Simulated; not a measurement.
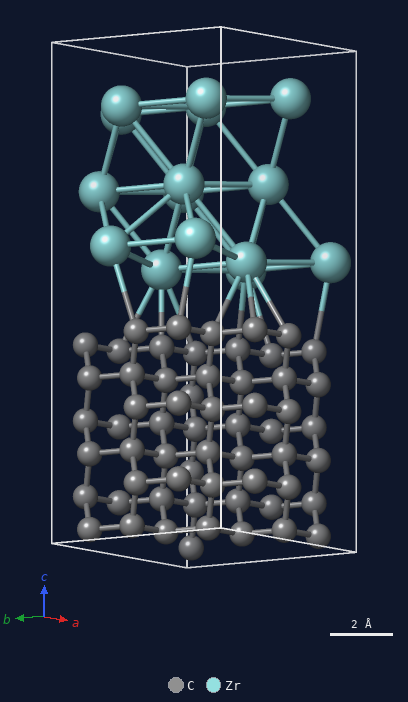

Fig. 1: The starting structure (ball-and-stick view of the cell of the calculation, seen at an oblique angle). An atom can appear more than once, as a periodic image.

# Geometry relaxation, with input and output: ZrC₄ (part 1 of 4)

- system: ZrC₄ (interface cell, 60 atoms in the cell)
- method: DFT PBE, scalar-relativistic, plane waves, PAW, no spin polarisation

The structure derives from an entry of the Crystallography Open Database. It belongs to a series of runs on one base structure; here: film shifted by (0.5, 0.5) in the plane.

**The program's output**
```
Engine: dft, x86_64-unknown-linux-gnu
Pseudopotentials: kind: paw
Pseudopotential: C, paw, valence charge 4, recommended cutoff 420 eV (normal), C.paw
Pseudopotential: Zr, paw, valence charge 12, recommended cutoff 420 eV (normal), Zr.paw
Functional definition: PBE
  parameter kappa = 0.804
  parameter beta = 0.06672455060314922
  exchange = pbe_x(kappa = kappa, mu = beta*pi^2/3)
  correlation = pbe_c(beta = beta)
Crystal: 60 atoms, lattice volume = 602.416 Å³
Basis set: ecut = 420 eV, 11769 PW (Γ), exchange–correlation on 90×90×240 points (8 copies of the dense FFT grid, shifted against one another)
Bands: 228, of which v1, the nominal top of the filled ones, is band 168 counted from 1 (167 counted from 0)
Symmetry: 1 space group operations
Space group: P1 (ITA 1), of the structure as read, at distance tolerance 8.4e-5 Å
k-points: 40 of 72 (time reversal used)
Non-local potential: C, projectors of the file, l = 0: 2, l = 1: 2, l = 2: 1
Non-local potential: Zr, projectors of the file, l = 0: 3, l = 1: 2, l = 2: 2, l = 3: 2
PAW form: soft (Blöchl's): semilocal exchange-correlation on the pseudo side does not see the compensation charge
PAW one-centre angular grid: C, 110 points (default); XC on 64 Gauss nodes
PAW one-centre angular grid: Zr, 590 points (default); XC on 64 Gauss nodes
Initial density: superposition of atomic densities (neutral atoms: chi_scale 0, normalization atom), corrected by the library's trained network
Initial wavefunctions: pseudopotential atomic-orbital guess
Functional: x = pbe(κ = 0.804, μ = 0.2195149727645171), c = pbe(β = 0.06672455060314922)
SCF iter   1: F=—  HF=-62223.132189 eV  |F-HF|=—  |Δ(HF+E_count)|=         —  Δρ=1.66e-2  dr2=1.73e1  ethr=1.77e-3  ⟨swp⟩=6.7  Hψ=39409  notcnv=0  defer=643
preconditioner: auto → Kerker (q_TF=auto, 2.475 Å⁻¹)  [metal: Δε(μ)=0.014 eV  Ē_g=10.019 eV  σ=0.100 eV  W_gap=0.08  n_scr=152 (ndim 8)  ℏωp=23.4 eV  f_vac=0.000  D(μ)=21.04/eV (n_scr^D=162)]
SCF iter   2: F=—  HF=-62222.812986 eV  |F-HF|=—  |Δ(HF+E_count)|=   3.19e-1  Δρ=7.83e-3  dr2=6.63e0  ethr=1.77e-3  ⟨swp⟩=1.0  Hψ=10520  notcnv=0  defer=662
SCF iter   3: F=—  HF=-62222.635441 eV  |F-HF|=—  |Δ(HF+E_count)|=   1.78e-1  Δρ=2.19e-3  dr2=8.53e-1  ethr=1.77e-3  ⟨swp⟩=1.0  Hψ=7214  notcnv=0  defer=662
SCF iter   4: F=—  HF=-62222.588241 eV  |F-HF|=—  |Δ(HF+E_count)|=   4.72e-2  Δρ=1.19e-3  dr2=7.53e-2  ethr=2.54e-4  ⟨swp⟩=1.6  Hψ=8445  notcnv=0  defer=951
SCF iter   5: F=—  HF=-62222.580115 eV  |F-HF|=—  |Δ(HF+E_count)|=   8.13e-3  Δρ=5.66e-4  dr2=9.81e-3  ethr=2.24e-5  ⟨swp⟩=1.6  Hψ=10346  notcnv=0  defer=1385
SCF iter   6: F=—  HF=-62222.579069 eV  |F-HF|=—  |Δ(HF+E_count)|=   1.05e-3  Δρ=2.07e-4  dr2=8.45e-4  ethr=2.92e-6  ⟨swp⟩=2.0  Hψ=10505  notcnv=0  defer=1385
SCF iter   7: F=—  HF=-62222.579003 eV  |F-HF|=—  |Δ(HF+E_count)|=   6.66e-5  Δρ=6.28e-5  dr2=6.15e-5  ethr=2.52e-7  ⟨swp⟩=2.0  Hψ=11425  notcnv=0  defer=1385
SCF iter   8: F=—  HF=-62222.578483 eV  |F-HF|=—  |Δ(HF+E_count)|=   5.19e-4  Δρ=2.03e-5  dr2=5.54e-6  ethr=1.83e-8  ⟨swp⟩=2.0  Hψ=11594  notcnv=0  defer=1385
SCF iter   9: F=—  HF=-62222.578483 eV  |F-HF|=—  |Δ(HF+E_count)|=   8.88e-8  Δρ=7.11e-6  dr2=8.75e-7  ethr=1.65e-9  ⟨swp⟩=2.0  Hψ=11778  notcnv=0  defer=1385
SCF iter  10: F=—  HF=-62222.578483 eV  |F-HF|=—  |Δ(HF+E_count)|=   6.18e-8  Δρ=2.34e-6  dr2=1.73e-7  ethr=2.61e-10  ⟨swp⟩=2.0  Hψ=11182  notcnv=0  defer=1385
SCF iter  11: F=-62222.578483 eV  HF=-62222.578483 eV  |F-HF|=1.88e-8  |Δ(HF+E_count)|=   1.20e-8  Δρ=6.90e-7  dr2=2.11e-8  ethr=2.98e-11  ⟨swp⟩=18.3  Hψ=69892  notcnv=0
SCF 1 converged in 11 iterations: F = -62222.578483 eV  dr2 = 2.11e-8
  greatest PAW one-centre occupation: 0.996 electrons in one spin orbital (limit 2), on the Zr atom at site 54 (counted from 0), in its partial waves of l = 0
relax step   1: F+E_penalty+E_count = -62222.57848329 eV  Δ(F+E_penalty+E_count) = +0.000e0 eV  max|allowed force component| = 3.120e0 eV/Å  Δτ_max = 0.0000 Å  P = -7.453 GPa  Ω = 602.416 Å³  fix = [a, b, alpha, beta, gamma]  reactions: a -2.974, b -1.135 GPa; alpha +0.334, beta -0.005, gamma -0.679 GPa/rad  (11 SCF iters, dr2 threshold 1.00e-7 eV, accepted)
Crystal: 60 atoms, lattice volume = 574.199 Å³
Basis set: ecut = 420 eV, 11243 PW (Γ), exchange–correlation on 90×90×240 points (8 copies of the dense FFT grid, shifted against one another)
Initial density: handed on by an earlier stage of this run
Initial wavefunctions: those handed on with the density
SCF iter   1: F=—  HF=-62231.471318 eV  |F-HF|=—  |Δ(HF+E_count)|=         —  Δρ=2.46e-2  dr2=1.19e1  ethr=3.10e-3  ⟨swp⟩=5.0  Hψ=34022  notcnv=0  defer=494
preconditioner: auto → Kerker (q_TF=auto, 2.495 Å⁻¹)  [metal: Δε(μ)=0.013 eV  Ē_g=10.591 eV  σ=0.100 eV  W_gap=0.07  n_scr=154 (ndim 8)  ℏωp=24.0 eV  f_vac=0.000  D(μ)=16.89/eV (n_scr^D=126)]
SCF iter   2: F=—  HF=-62230.607279 eV  |F-HF|=—  |Δ(HF+E_count)|=   8.64e-1  Δρ=1.31e-2  dr2=3.66e0  ethr=3.10e-3  ⟨swp⟩=1.0  Hψ=10520  notcnv=0  defer=723
SCF iter   3: F=—  HF=-62230.177372 eV  |F-HF|=—  |Δ(HF+E_count)|=   4.30e-1  Δρ=2.65e-3  dr2=7.56e-1  ethr=1.09e-3  ⟨swp⟩=2.0  Hψ=8864  notcnv=0  defer=1191
SCF iter   4: F=—  HF=-62230.134587 eV  |F-HF|=—  |Δ(HF+E_count)|=   4.28e-2  Δρ=1.33e-3  dr2=2.35e-1  ethr=2.25e-4  ⟨swp⟩=1.1  Hψ=7348  notcnv=0  defer=1499
SCF iter   5: F=—  HF=-62230.117683 eV  |F-HF|=—  |Δ(HF+E_count)|=   1.69e-2  Δρ=6.46e-4  dr2=2.11e-2  ethr=6.98e-5  ⟨swp⟩=1.2  Hψ=10280  notcnv=0  defer=1862
SCF iter   6: F=—  HF=-62230.115914 eV  |F-HF|=—  |Δ(HF+E_count)|=   1.77e-3  Δρ=2.74e-4  dr2=1.73e-3  ethr=6.29e-6  ⟨swp⟩=2.0  Hψ=10194  notcnv=0  defer=1935
SCF iter   7: F=—  HF=-62230.115239 eV  |F-HF|=—  |Δ(HF+E_count)|=   6.75e-4  Δρ=8.83e-5  dr2=1.22e-4  ethr=5.16e-7  ⟨swp⟩=2.0  Hψ=11095  notcnv=0  defer=1935
SCF iter   8: F=—  HF=-62230.115230 eV  |F-HF|=—  |Δ(HF+E_count)|=   9.01e-6  Δρ=2.83e-5  dr2=1.32e-5  ethr=3.63e-8  ⟨swp⟩=2.0  Hψ=11465  notcnv=0  defer=1935
SCF iter   9: F=-62230.115227 eV  HF=-62230.115229 eV  |F-HF|=1.90e-6  |Δ(HF+E_count)|=   5.27e-7  Δρ=9.64e-6  dr2=2.33e-6  ethr=1.79e-9  ⟨swp⟩=20.6  Hψ=85834  notcnv=0
SCF 2 converged in 9 iterations: F = -62230.115227 eV  dr2 = 2.33e-6
[... from here on the iterations of each SCF are left out, up to the last one ...]
relax step   2: F+E_penalty+E_count = -62230.11522711 eV  Δ(F+E_penalty+E_count) = -7.537e0 eV  max|allowed force component| = 2.122e0 eV/Å  Δτ_max = 0.1950 Å  P = -0.403 GPa  Ω = 574.199 Å³  energy of the carried Pulay correction = +8.436e-2 eV  fix = [a, b, alpha, beta, gamma]  reactions: a +1.308, b +3.577 GPa; alpha +0.481, beta +0.492, gamma -5.068 GPa/rad  (9 SCF iters, dr2 threshold 6.00e-6 eV, accepted)
[... from here on the SCF iterations and repeated set-up lines of each step are left out, up to the last step ...]
SCF 3 converged in 9 iterations: F = -62232.606973 eV  dr2 = 2.02e-6
relax step   3: F+E_penalty+E_count = -62232.60697297 eV  Δ(F+E_penalty+E_count) = -2.492e0 eV  max|allowed force component| = 1.348e0 eV/Å  Δτ_max = 0.1918 Å  P = +3.563 GPa  Ω = 560.463 Å³  energy of the carried Pulay correction = +1.269e-1 eV  fix = [a, b, alpha, beta, gamma]  reactions: a +3.203, b +5.539 GPa; alpha +0.470, beta +0.984, gamma -5.941 GPa/rad  (9 SCF iters, dr2 threshold 6.00e-6 eV, accepted)
SCF 4 converged in 10 iterations: F = -62233.212125 eV  dr2 = 1.68e-6
relax step   4: F+E_penalty+E_count = -62233.21212535 eV  Δ(F+E_penalty+E_count) = -6.052e-1 eV  max|allowed force component| = 9.224e-1 eV/Å  Δτ_max = 0.2000 Å  P = +3.990 GPa  Ω = 553.567 Å³  energy of the carried Pulay correction = +1.487e-1 eV  fix = [a, b, alpha, beta, gamma]  reactions: a +3.835, b +5.284 GPa; alpha +0.278, beta +1.067, gamma -5.077 GPa/rad  (10 SCF iters, dr2 threshold 6.00e-6 eV, accepted)
SCF 5 converged in 10 iterations: F = -62233.456243 eV  dr2 = 2.23e-6
relax step   5: F+E_penalty+E_count = -62233.45624274 eV  Δ(F+E_penalty+E_count) = -2.441e-1 eV  max|allowed force component| = 1.539e0 eV/Å  Δτ_max = 0.1824 Å  P = +5.069 GPa  Ω = 549.417 Å³  energy of the carried Pulay correction = +1.619e-1 eV  fix = [a, b, alpha, beta, gamma]  reactions: a +4.291, b +5.814 GPa; alpha -0.115, beta +1.389, gamma -4.774 GPa/rad  (10 SCF iters, dr2 threshold 6.00e-6 eV, accepted)
SCF 6 converged in 10 iterations: F = -62233.815644 eV  dr2 = 1.47e-6
relax step   6: F+E_penalty+E_count = -62233.81564396 eV  Δ(F+E_penalty+E_count) = -3.594e-1 eV  max|allowed force component| = 5.429e-1 eV/Å  Δτ_max = 0.2000 Å  P = +1.905 GPa  Ω = 554.789 Å³  energy of the carried Pulay correction = +1.448e-1 eV  fix = [a, b, alpha, beta, gamma]  reactions: a +2.789, b +4.026 GPa; alpha -0.649, beta +1.038, gamma -3.154 GPa/rad  (10 SCF iters, dr2 threshold 6.00e-6 eV, accepted)
SCF 7 converged in 9 iterations: F = -62233.815440 eV  dr2 = 1.07e-6
relax step   7: F+E_penalty+E_count = -62233.81544018 eV  Δ(F+E_penalty+E_count) = +2.038e-4 eV  max|allowed force component| = 4.109e-1 eV/Å  Δτ_max = 0.2000 Å  P = +2.096 GPa  Ω = 554.440 Å³  energy of the carried Pulay correction = +1.459e-1 eV  fix = [a, b, alpha, beta, gamma]  (9 SCF iters, dr2 threshold 6.00e-6 eV, rejected (line search))
SCF 8 converged in 12 iterations: F = -62233.897479 eV  dr2 = 2.89e-9
relax step   8: F+E_penalty+E_count = -62233.89747855 eV  Δ(F+E_penalty+E_count) = -8.183e-2 eV  max|allowed force component| = 2.529e-1 eV/Å  Δτ_max = 0.0974 Å  P = +2.021 GPa  Ω = 554.624 Å³  energy of the carried Pulay correction = +1.453e-1 eV  fix = [a, b, alpha, beta, gamma]  reactions: a +2.747, b +3.713 GPa; alpha -0.694, beta +1.050, gamma -2.997 GPa/rad  (12 SCF iters, accepted)
SCF 9 converged in 7 iterations: F = -62233.946429 eV  dr2 = 1.87e-6
relax step   9: F+E_penalty+E_count = -62233.94642925 eV  Δ(F+E_penalty+E_count) = -4.895e-2 eV  max|allowed force component| = 1.866e-1 eV/Å  Δτ_max = 0.1000 Å  P = +2.297 GPa  Ω = 554.284 Å³  energy of the carried Pulay correction = +1.464e-1 eV  fix = [a, b, alpha, beta, gamma]  reactions: a +3.018, b +3.735 GPa; alpha -0.789, beta +0.949, gamma -2.887 GPa/rad  (7 SCF iters, dr2 threshold 4.00e-6 eV, accepted)
SCF 10 converged in 9 iterations: F = -62233.957735 eV  dr2 = 3.42e-7
relax step  10: F+E_penalty+E_count = -62233.95773549 eV  Δ(F+E_penalty+E_count) = -1.131e-2 eV  max|allowed force component| = 3.171e-1 eV/Å  Δτ_max = 0.1456 Å  P = +2.342 GPa  Ω = 554.603 Å³  energy of the carried Pulay correction = +1.454e-1 eV  fix = [a, b, alpha, beta, gamma]  reactions: a +3.220, b +3.641 GPa; alpha -0.959, beta +0.834, gamma -2.820 GPa/rad  (9 SCF iters, dr2 threshold 2.18e-6 eV, accepted)
SCF 11 converged in 8 iterations: F = -62233.938644 eV  dr2 = 2.84e-6
relax step  11: F+E_penalty+E_count = -62233.93864386 eV  Δ(F+E_penalty+E_count) = +1.909e-2 eV  max|allowed force component| = 2.432e-1 eV/Å  Δτ_max = 0.1800 Å  P = +2.221 GPa  Ω = 555.140 Å³  energy of the carried Pulay correction = +1.437e-1 eV  fix = [a, b, alpha, beta, gamma]  (8 SCF iters, dr2 threshold 6.00e-6 eV, rejected (line search))
SCF 12 converged in 11 iterations: F = -62233.986960 eV  dr2 = 4.60e-9
relax step  12: F+E_penalty+E_count = -62233.98696016 eV  Δ(F+E_penalty+E_count) = -2.922e-2 eV  max|allowed force component| = 9.454e-2 eV/Å  Δτ_max = 0.0849 Å  P = +2.277 GPa  Ω = 554.808 Å³  energy of the carried Pulay correction = +1.447e-1 eV  fix = [a, b, alpha, beta, gamma]  reactions: a +3.058, b +3.780 GPa; alpha -0.925, beta +0.782, gamma -2.949 GPa/rad  (11 SCF iters, accepted)
SCF 13 converged in 9 iterations: F = -62233.971824 eV  dr2 = 2.32e-7
relax step  13: F+E_penalty+E_count = -62233.97182367 eV  Δ(F+E_penalty+E_count) = +1.514e-2 eV  max|allowed force component| = 2.806e-1 eV/Å  Δτ_max = 0.1000 Å  P = +2.324 GPa  Ω = 554.766 Å³  energy of the carried Pulay correction = +1.449e-1 eV  fix = [a, b, alpha, beta, gamma]  (9 SCF iters, dr2 threshold 5.59e-7 eV, rejected (line search))
SCF 14 converged in 12 iterations: F = -62233.991040 eV  dr2 = 7.78e-10
relax step  14: F+E_penalty+E_count = -62233.99104005 eV  Δ(F+E_penalty+E_count) = -4.080e-3 eV  max|allowed force component| = 7.041e-2 eV/Å  Δτ_max = 0.0480 Å  P = +2.300 GPa  Ω = 554.876 Å³  energy of the carried Pulay correction = +1.445e-1 eV  fix = [a, b, alpha, beta, gamma]  reactions: a +3.002, b +3.883 GPa; alpha -0.913, beta +0.789, gamma -2.983 GPa/rad  (12 SCF iters, accepted)
SCF 15 converged in 8 iterations: F = -62233.993284 eV  dr2 = 4.28e-8
relax step  15: F+E_penalty+E_count = -62233.99328407 eV  Δ(F+E_penalty+E_count) = -2.244e-3 eV  max|allowed force component| = 7.985e-2 eV/Å  Δτ_max = 0.0451 Å  P = +2.297 GPa  Ω = 554.940 Å³  energy of the carried Pulay correction = +1.443e-1 eV  fix = [a, b, alpha, beta, gamma]  reactions: a +2.993, b +3.881 GPa; alpha -0.888, beta +0.828, gamma -3.015 GPa/rad  (8 SCF iters, dr2 threshold 3.10e-7 eV, accepted)
SCF 16 converged in 8 iterations: F = -62233.995783 eV  dr2 = 1.25e-7
relax step  16: F+E_penalty+E_count = -62233.99578295 eV  Δ(F+E_penalty+E_count) = -2.499e-3 eV  max|allowed force component| = 8.369e-2 eV/Å  Δτ_max = 0.0298 Å  P = +2.284 GPa  Ω = 555.033 Å³  energy of the carried Pulay correction = +1.440e-1 eV  fix = [a, b, alpha, beta, gamma]  reactions: a +2.984, b +3.857 GPa; alpha -0.859, beta +0.836, gamma -3.024 GPa/rad  (8 SCF iters, dr2 threshold 3.99e-7 eV, accepted)
SCF 17 converged in 9 iterations: F = -62234.001210 eV  dr2 = 2.24e-7
relax step  17: F+E_penalty+E_count = -62234.00120972 eV  Δ(F+E_penalty+E_count) = -5.427e-3 eV  max|allowed force component| = 1.195e-1 eV/Å  Δτ_max = 0.1101 Å  P = +2.224 GPa  Ω = 555.387 Å³  energy of the carried Pulay correction = +1.429e-1 eV  fix = [a, b, alpha, beta, gamma]  reactions: a +2.948, b +3.755 GPa; alpha -0.767, beta +0.859, gamma -3.057 GPa/rad  (9 SCF iters, dr2 threshold 4.38e-7 eV, accepted)
SCF 18 converged in 9 iterations: F = -62233.920767 eV  dr2 = 3.95e-7
relax step  18: F+E_penalty+E_count = -62233.92076692 eV  Δ(F+E_penalty+E_count) = +8.044e-2 eV  max|allowed force component| = 5.482e-1 eV/Å  Δτ_max = 0.1688 Å  P = +2.601 GPa  Ω = 554.359 Å³  energy of the carried Pulay correction = +1.461e-1 eV  fix = [a, b, alpha, beta, gamma]  (9 SCF iters, dr2 threshold 8.92e-7 eV, rejected (line search))
SCF 19 converged in 11 iterations: F = -62234.004864 eV  dr2 = 3.43e-9
relax step  19: F+E_penalty+E_count = -62234.00486378 eV  Δ(F+E_penalty+E_count) = -3.654e-3 eV  max|allowed force component| = 7.142e-2 eV/Å  Δτ_max = 0.0342 Å  P = +2.240 GPa  Ω = 555.311 Å³  energy of the carried Pulay correction = +1.431e-1 eV  fix = [a, b, alpha, beta, gamma]  reactions: a +2.929, b +3.708 GPa; alpha -0.732, beta +0.878, gamma -3.021 GPa/rad  (11 SCF iters, accepted)
SCF 20 converged in 9 iterations: F = -62234.000041 eV  dr2 = 4.04e-8
relax step  20: F+E_penalty+E_count = -62234.00004058 eV  Δ(F+E_penalty+E_count) = +4.823e-3 eV  max|allowed force component| = 1.236e-1 eV/Å  Δτ_max = 0.0844 Å  P = +2.203 GPa  Ω = 555.554 Å³  energy of the carried Pulay correction = +1.424e-1 eV  fix = [a, b, alpha, beta, gamma]  (9 SCF iters, dr2 threshold 3.19e-7 eV, rejected (line search))
SCF 21 converged in 10 iterations: F = -62234.006258 eV  dr2 = 2.53e-9
relax step  21: F+E_penalty+E_count = -62234.00625757 eV  Δ(F+E_penalty+E_count) = -1.394e-3 eV  max|allowed force component| = 3.684e-2 eV/Å  Δτ_max = 0.0408 Å  P = +2.190 GPa  Ω = 555.504 Å³  energy of the carried Pulay correction = +1.425e-1 eV  fix = [a, b, alpha, beta, gamma]  reactions: a +2.915, b +3.652 GPa; alpha -0.728, beta +0.827, gamma -2.975 GPa/rad  (10 SCF iters, accepted)
SCF 22 converged in 9 iterations: F = -62234.004682 eV  dr2 = 1.59e-8
relax step  22: F+E_penalty+E_count = -62234.00468204 eV  Δ(F+E_penalty+E_count) = +1.576e-3 eV  max|allowed force component| = 1.017e-1 eV/Å  Δτ_max = 0.0401 Å  P = +2.223 GPa  Ω = 555.373 Å³  energy of the carried Pulay correction = +1.429e-1 eV  fix = [a, b, alpha, beta, gamma]  (9 SCF iters, dr2 threshold 8.48e-8 eV, rejected (line search))
SCF 23 converged in 10 iterations: F = -62234.006137 eV  dr2 = 1.15e-9
relax step  23: F+E_penalty+E_count = -62234.00613703 eV  Δ(F+E_penalty+E_count) = +1.205e-4 eV  max|allowed force component| = 3.382e-2 eV/Å  Δτ_max = 0.0123 Å  P = +2.167 GPa  Ω = 555.600 Å³  energy of the carried Pulay correction = +1.422e-1 eV  fix = [a, b, alpha, beta, gamma]  reactions: a +2.907, b +3.639 GPa; alpha -0.719, beta +0.808, gamma -2.971 GPa/rad  (10 SCF iters, accepted)
SCF 24 converged in 8 iterations: F = -62234.006732 eV  dr2 = 1.80e-8
relax step  24: F+E_penalty+E_count = -62234.00673156 eV  Δ(F+E_penalty+E_count) = -5.945e-4 eV  max|allowed force component| = 2.505e-2 eV/Å  Δτ_max = 0.0171 Å  P = +2.222 GPa  Ω = 555.413 Å³  energy of the carried Pulay correction = +1.428e-1 eV  fix = [a, b, alpha, beta, gamma]  reactions: a +2.952, b +3.650 GPa; alpha -0.754, beta +0.788, gamma -2.972 GPa/rad  (8 SCF iters, dr2 threshold 7.15e-8 eV, accepted)
SCF 25 converged in 8 iterations: F = -62234.006835 eV  dr2 = 4.70e-9
relax step  25: F+E_penalty+E_count = -62234.00683536 eV  Δ(F+E_penalty+E_count) = -1.038e-4 eV  max|allowed force component| = 8.156e-3 eV/Å  Δτ_max = 0.0098 Å  P = +2.189 GPa  Ω = 555.505 Å³  energy of the carried Pulay correction = +1.425e-1 eV  fix = [a, b, alpha, beta, gamma]  reactions: a +2.924, b +3.634 GPa; alpha -0.746, beta +0.808, gamma -2.971 GPa/rad  (8 SCF iters, accepted)
SCF 26 converged in 6 iterations: F = -62233.930385 eV  dr2 = 3.01e-9
relax step  26: F+E_penalty+E_count = -62233.93038476 eV  Δ(F+E_penalty+E_count) = +7.645e-2 eV  max|allowed force component| = 8.121e-3 eV/Å  Δτ_max = 0.0000 Å  P = +1.954 GPa  Ω = 555.505 Å³  fix = [a, b, alpha, beta, gamma]  reactions: a +2.770, b +3.481 GPa; alpha -0.746, beta +0.808, gamma -2.904 GPa/rad  stress off target by 3.90e-1 GPa on what of the cell is left free  SCF on the basis re-selected at this cell (its energy is not comparable with the rows above)  (6 SCF iters)
SCF 27 converged in 8 iterations: F = -62233.932804 eV  dr2 = 6.70e-8
relax step  27: F+E_penalty+E_count = -62233.93280356 eV  Δ(F+E_penalty+E_count) = -2.419e-3 eV  max|allowed force component| = 1.002e-2 eV/Å  Δτ_max = 0.0048 Å  P = +2.128 GPa  Ω = 554.969 Å³  energy of the carried Pulay correction = +1.678e-3 eV  fix = [a, b, alpha, beta, gamma]  reactions: a +2.847, b +3.553 GPa; alpha -0.767, beta +0.812, gamma -2.958 GPa/rad  (8 SCF iters, dr2 threshold 3.81e-7 eV, accepted)
iter 1 solved again at ethr=2.62e-7 eV; its pass at ethr=3.10e-3 eV (dr2=8.81e-4 eV) is discarded
SCF iter   1: F=—  HF=-62233.930750 eV  |F-HF|=—  |Δ(HF+E_count)|=         —  Δρ=9.28e-6  dr2=1.56e-7  ethr=2.62e-7  ⟨swp⟩=3.6  Hψ=63287  notcnv=0
eigensolver tolerance schedule: the retry pair's looser diagonalisation over-reported the residual by 5641.25 of it (diagonalisation noise at 0.91 of the residual, at the tolerance the schedule requests for it); recorded, not acted on — ethr = c·dr2/N_el stays at c = 1.0e-1
preconditioner: auto → Kerker (q_TF=auto, 2.509 Å⁻¹)  [metal: Δε(μ)=0.006 eV  Ē_g=15.502 eV  σ=0.100 eV  W_gap=0.03  n_scr=154 (ndim 8)  ℏωp=27.8 eV  f_vac=0.000  D(μ)=14.77/eV (n_scr^D=102)]
SCF iter   2: F=—  HF=-62233.930690 eV  |F-HF|=—  |Δ(HF+E_count)|=   6.08e-5  Δρ=5.11e-6  dr2=5.84e-8  ethr=4.65e-11  ⟨swp⟩=4.0  Hψ=24008  notcnv=0
SCF iter   3: F=—  HF=-62233.930690 eV  |F-HF|=—  |Δ(HF+E_count)|=   4.13e-8  Δρ=7.82e-7  dr2=9.96e-9  ethr=1.74e-11  ⟨swp⟩=2.0  Hψ=12123  notcnv=0
iter 4 did not close the SCF: its close was put off for the readings that it lacked (scf_convergence_deferred on its scf_iter line)
SCF iter   4: F=-62233.930690 eV  HF=-62233.930690 eV  |F-HF|=2.96e-9  |Δ(HF+E_count)|=  2.69e-10  Δρ=4.24e-7  dr2=3.71e-9  ethr=2.97e-12  ⟨swp⟩=1.1  Hψ=9078  notcnv=0
iter 5 did not close the SCF: its close was put off for the readings that it lacked (scf_convergence_deferred on its scf_iter line)
SCF iter   5: F=-62233.930690 eV  HF=-62233.930690 eV  |F-HF|=7.06e-10  |Δ(HF+E_count)|=  3.78e-10  Δρ=1.32e-7  dr2=7.59e-10  ethr=1.11e-12  ⟨swp⟩=2.1  Hψ=11888  notcnv=0
SCF iter   6: F=-62233.930690 eV  HF=-62233.930690 eV  |F-HF|=3.27e-10  |Δ(HF+E_count)|=  6.55e-11  Δρ=6.66e-8  dr2=3.58e-10  ethr=1.00e-12  ⟨swp⟩=9.3  Hψ=45948  notcnv=0
SCF 28 converged in 6 iterations: F = -62233.930690 eV  dr2 = 3.58e-10
relax step  28: F+E_penalty+E_count = -62233.93068963 eV  Δ(F+E_penalty+E_count) = +2.114e-3 eV  max|allowed force component| = 1.003e-2 eV/Å  Δτ_max = 0.0000 Å  P = +2.124 GPa  Ω = 554.969 Å³  fix = [a, b, alpha, beta, gamma]  reactions: a +2.845, b +3.552 GPa; alpha -0.767, beta +0.812, gamma -2.957 GPa/rad  stress off target by 2.39e-2 GPa on what of the cell is left free  SCF on the basis re-selected at this cell (its energy is not comparable with the rows above)  (6 SCF iters)
```

Run time: the PBE cell relaxation behind this (60 atoms in its input) needed 29 min of wall time on 8 threads of Intel Xeon 6975P-C (Granite Rapids), with a peak memory of 7.6 GiB. The command was `dft run input.yaml --threads 8 --pin off --max-ram 28672MiB --backend cpu --events-out ev --progress --plain --runs-dir out`. The host was shared with other jobs. The program was a development build.
